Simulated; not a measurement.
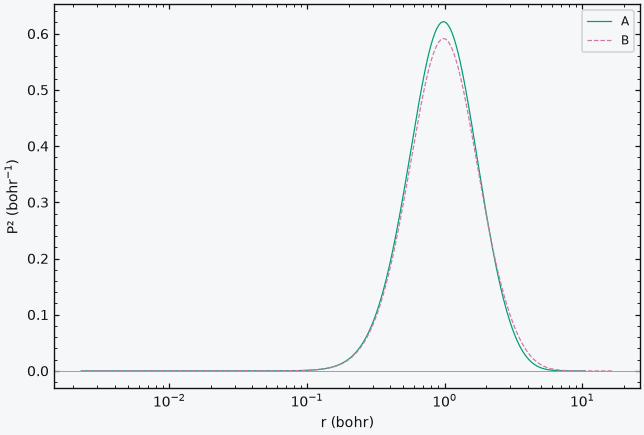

Two charge states of titanium were computed: Ti in [Ar] 3d2 4s2; Ti⁺ in [Ar] 3d2 4s1. All numbers are computed, not measured: scalar-relativistic Kohn-Sham, PBE, spin-unpolarised, spherical densities, point nucleus (the in-house radial solver).

The plot shows P² of the 3d orbital in both runs (large components where relativistic).

Assign A and B.

A is Ti⁺ in [Ar] 3d2 4s1 (⟨r⟩ = 1.52 bohr, eigenvalue −11.4 eV); B is Ti in [Ar] 3d2 4s2 (⟨r⟩ = 1.62 bohr, eigenvalue −4.26 eV). Fewer electrons screen less, so the orbital shrinks.

Time and hardware: of two timed runs behind this, the shorter took 0.08 s of wall time and the longer 0.09 s, on one thread (processor not recorded).
